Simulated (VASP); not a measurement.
# YIr₂Si₂: projected density of states

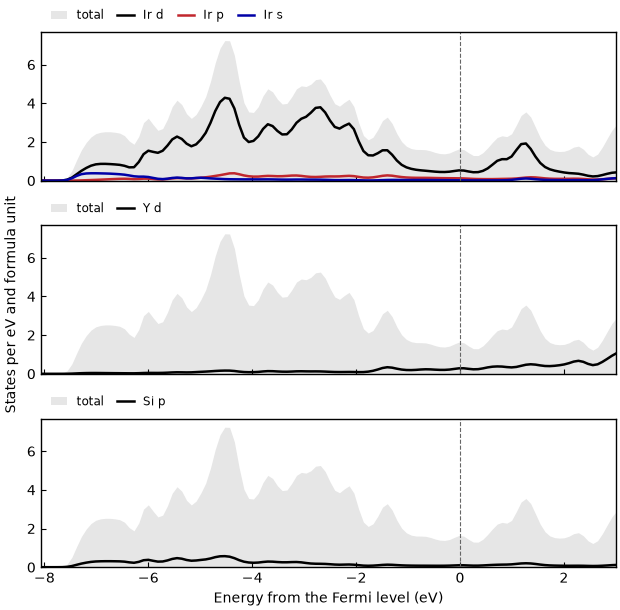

YIr₂Si₂ in the tetragonal space group I4/mmm, with a = 4.071 Å and c = 9.920 Å. Computed with r²SCAN in VASP (11 × 11 × 11 k-points). The curves are smoothed (Gaussian, σ = 0.1 eV). Projections count the spheres around the atoms, so they don't add up to the total; percentages are shares of the projected part. Zero is the Fermi level.

At the Fermi level the density of states is 1.6 states per eV and formula unit, a mix of Ir d (48 %), Y d (25 %) and Ir p (11 %). That is read off the smoothed curve; the run's unsmoothed value, 2.3, hangs more on the mesh. From the Fermi level filled states run without a break down to −7.5 eV; the lowest 1 eV of this range is a mix of Ir d (47 %), Ir s (23 %) and Si p (17 %). The highest peak of filled states in the plot, at about −4.5 eV, is mostly Ir d (75 %) with Si p (10 %).

Spin–orbit coupling is left out; with Ir it would split and shift some states.

The run (VASP, SCF and DOS, r2SCAN, YSi2Ir2, 5 atoms, k-mesh 11×11×11, cutoff 400 eV) took 4.5 min on 4 MPI ranks of AMD EPYC 7R43 (Zen 3), shared host.
